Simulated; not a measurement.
# Which axis? Three views of EuRh₂Si₂

EuRh₂Si₂ (space group I4/mmm, No. 139); a = 4.136 Å and c = 10.307 Å. The picture shows the structure after relaxing cell and atoms with RPBE.

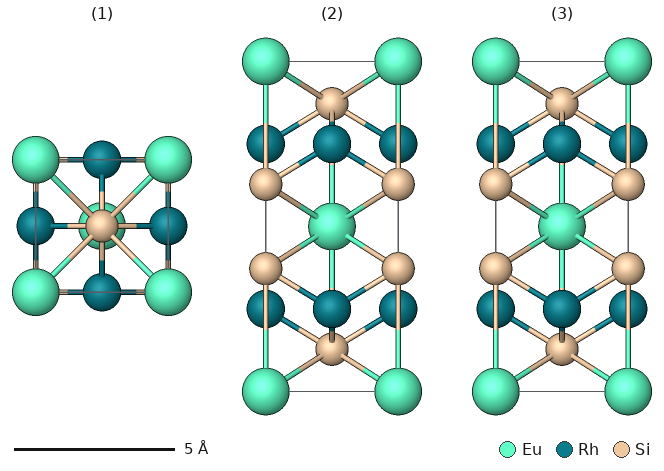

**Which panel looks down c?** Panel (1). Down c the outline of a tetragonal cell is a square, 4.14 Å on a side. The other two show rectangles of 4.14 by 10.31 Å.

Atoms that lie behind one another merge in such a view: the 27 balls drawn show at 17 places down a, 17 places down b and 9 places down c.

Whether EuRh₂Si₂ takes this structure at room conditions isn't tested here.

Measured cost: 2.3 min on 8 threads of Arm Neoverse V2, shared host (cell relaxation, RPBE, spin-polarised, EuSi2Rh2, 10 atoms, k-mesh 8×8×8, cutoff 420 eV).
